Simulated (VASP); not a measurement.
# Band structure of AuSb₂, by element

AuSb₂, cubic, space group Fm3̄m (No. 225), with a = 6.656 Å. Computed with PBE in VASP (10 × 10 × 10 k-points). The size of the dots shows how much of each state lies on each element, as shares of the weight projected on atoms.

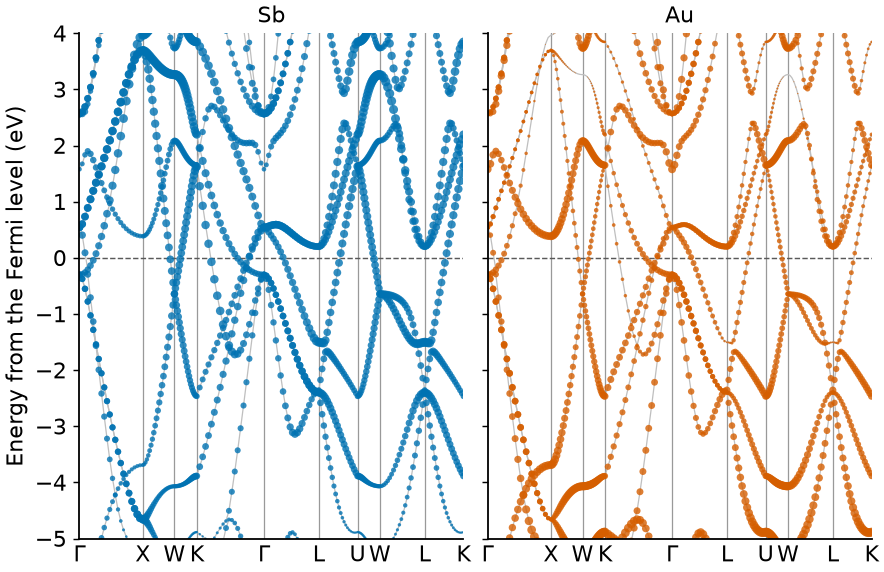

Within 0.3 eV of the Fermi level the states on these lines have 60 % of their weight on Sb and 40 % on Au. The run leaves out spin–orbit coupling, which for Au and Sb splits and shifts bands noticeably.

The run (VASP, SCF and bands, PBE, Sb2Au, 3 atoms, k-mesh 10×10×10, cutoff 400 eV) took 26 s on 4 MPI ranks of Intel Xeon 6975P-C (Granite Rapids), shared host.
